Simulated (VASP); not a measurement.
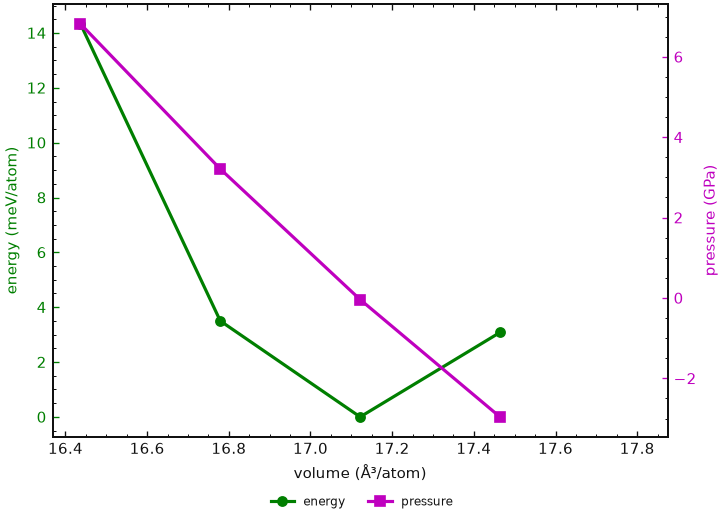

The plot gives the computed energy and pressure against volume for MoS₂, space group R-3m (No. 166).

Structure:
```cif
data_structure
_symmetry_space_group_name_H-M 'P 1'
_symmetry_Int_Tables_number 1
_cell_length_a 6.3376
_cell_length_b 6.3376
_cell_length_c 6.3376
_cell_angle_alpha 28.541
_cell_angle_beta 28.541
_cell_angle_gamma 28.541
_cell_volume 51.36
loop_
_atom_site_label
_atom_site_type_symbol
_atom_site_fract_x
_atom_site_fract_y
_atom_site_fract_z
_atom_site_occupancy
Mo1 Mo 0.00000 0.00000 0.00000 1
S1 S 0.24562 0.24562 0.24562 1
S2 S 0.75438 0.75438 0.75438 1
```

Method: plane-wave DFT, no spin polarisation; energies at scaled volumes of the given cell, shape and fractions fixed, counted from the fit's minimum, third-order Birch-Murnaghan fit (VASP 6.6.1). Level: PBEsol.

- k mesh: 8×8×8
- occupations: Fermi–Dirac
- smearing width: 0.05 eV
- potentials: VASP PAW PBE potentials, recommended
- wave cutoff: 520 eV

The point at volume 17.81 Å³/atom is left out of the plot. What does the calculation give there?

| volume (Å³/atom) | energy (meV/atom) | pressure (GPa) |
| --- | --- | --- |
| 17.81 | 12.06 | −5.58 |

Limits of the calculation: shape and atomic fractions are frozen while scaling, which makes layered, chain and framework solids too stiff.

Time and hardware: 6 timed runs behind this (PBEsol equation of state; inputs of 3 atoms) needed 86 s to 7.3 min of wall time each (median 88 s), on one MPI rank of Intel Xeon 6975P-C (Granite Rapids). Launch command: `mpirun -np 1 vasp_std > vasp.out`. The hosts were shared, so the times are rough.
